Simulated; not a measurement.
## MgO (Periclase, Fm-3m): optical mode 2 T1u, moving along [110] against strain, fitted and tested on a withheld row

The database entry behind the starting cell differs from later determinations by our own check (about 0.1 % long), so it need not match the best structure at ambient conditions.

System: MgO (Periclase, Fm-3m), 1 O and 1 Mg in the cell. From the study “MgO (Periclase, Fm-3m) under uniaxial strain along [110]”.

Method: DFT LDA, scalar-relativistic, plane waves, PAW; PAW set soft_1. Settings shared by all rows: cutoff 420 eV. These are harmonic frequencies at zero temperature: anharmonic shifts, linewidths and thermal expansion are left out. The PAW files were made for PBE; the program adapts parts of them to the functional of the run, but their partial waves stay those of PBE, an approximation that was not tested in this session. Only the zone centre was solved, so an instability at another wavevector cannot show here.

Without the LO-TO term; optical modes are counted from below at rest and tracked from member to member by their patterns, and modes that stay within 0.3 cm⁻¹ of each other stand once; labels, where given, are those at rest; the edges not held and the atoms are relaxed in each cell.

Computed values, one withheld:

| strain (%) | optical mode 2 T1u, moving along [110] (cm⁻¹) |
| --- | --- |
| -4 | ? |
| -3 | 446.4 |
| -2 | 433.9 |
| -1 | 420.8 |
| 0 | 407.1 |
| 1 | 392.8 |
| 2 | 378.0 |
| 3 | 362.6 |
| 4 | 346.6 |

Q: Fit the rows given and predict the optical mode 2 T1u, moving along [110] at strain = -4 %.

**Law.** A mode that keeps its pattern shifts smoothly with strain, linearly at first; a cubic holds the slope and its change. In symbols, ω = c0 + c1 x + c2 x² + c3 x³, x in %, with optical mode 2 T1u, moving along [110] in cm⁻¹.

**Fit.** Least squares on 8 rows gives c0 = 407.1, c1 = -13.98, c2 = -0.28961 and c3 = 0.0010101.

| strain (%) | computed | fit | computed − fit |
| --- | --- | --- | --- |
| -3 | 446.4 | 446.41 | -0.01 |
| -2 | 433.9 | 433.89 | 0.01 |
| -1 | 420.8 | 420.79 | 0.01 |
| 0 | 407.1 | 407.10 | 0.00 |
| 1 | 392.8 | 392.83 | -0.03 |
| 2 | 378.0 | 377.99 | 0.01 |
| 3 | 362.6 | 362.58 | 0.02 |
| 4 | 346.6 | 346.61 | -0.01 |

At zero strain the mode shifts by -14 cm⁻¹, or -3.43 %, for each percent of strain.

**Prediction.** At strain = -4 % the law predicts 458.32 cm⁻¹. The computed value is 458.3 cm⁻¹, within one unit of its last digit of the prediction. The row lies beyond the fitted rows, so this is an extrapolation. The miss is of the size of the rounding of the printed values.

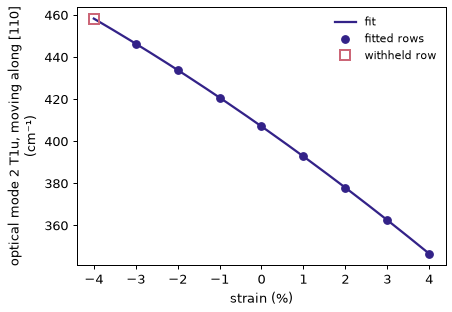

The rows, the fitted law and the withheld row.

Measured cost of this study's runs, whether or not they are used above (LDA, MgO, 2 atoms, cutoff 420 eV), all on 4 threads of Arm Neoverse V2, shared host:

| run | k-mesh | runs | wall time |
| --- | --- | --- | --- |
| cell relaxation | 10×10×10 | 1 | 1.9 s |
| cell relaxation | 12×12×12 | 9 | 0.71 to 6.1 s each |
| DFPT phonons | 12×12×12 | 9 | 3.5 to 8.4 s each |

[Hosts, paths, dates, database ids (printed as entryN), source tags and the programs' standing remarks are cut or masked in the printed files.]
